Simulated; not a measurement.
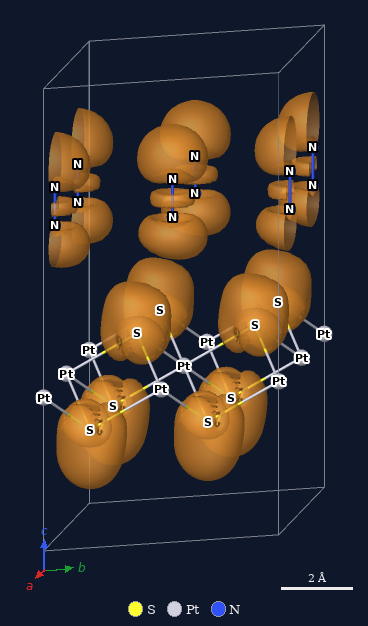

PtS2N2 (slab). Isosurface of the electron localisation function at 0.75 (orange), seen slightly off an axis. Core shells and regions of very low density are left out. Sticks mark near contacts.

A point of a scan over the structure, not its minimum; PAW files of the earlier set (soft_1).

All numbers below come from an electronic-structure code, DFT PBE+D3(BJ), scalar-relativistic, plane waves, PAW.

Core electrons are frozen (PAW), and the valence fields are smoothed inside the atomic spheres.

> Identify the bonds, lone pairs and shells in this picture.

The surface consists of one region between bonded N–N atoms (shared pairs), two lobes on N, pointing away from the bonds (lone pairs) and two regions wrapped around S (the valence shell of each), counted in one cell of 5 atoms. Counts are for one cell; the picture repeats the cell along the surface. Along the contacts the grid gives the following. N–N (1.10 Å): the ELF peaks at about 0.85 between the atoms (inside overlapping PAW spheres, so only a guide): a multiple bond. Pt–S (2.39 Å): the ELF peaks at about 0.90 in the valence shell of S, 0.8 Å from its nucleus, and is about 0.45 at the midpoint.

> Metal or insulator at this level of theory?

It is gapped, with a Kohn–Sham gap of 1.8 eV on the k-point mesh (the band edges may lie off the mesh, which would make the gap smaller).

Time and hardware: the PBE+D3(BJ) single point behind this (5 atoms in its input) took 20 s of wall time on one thread of Arm Neoverse V2, with a peak memory of 0.43 GiB. Launch command: `dft run input.yaml --threads 1 --pin off --max-ram 3072MiB --backend cpu --events-out ev --progress --plain --runs-dir out`. The host was shared, so the time is rough. The program was a development build.
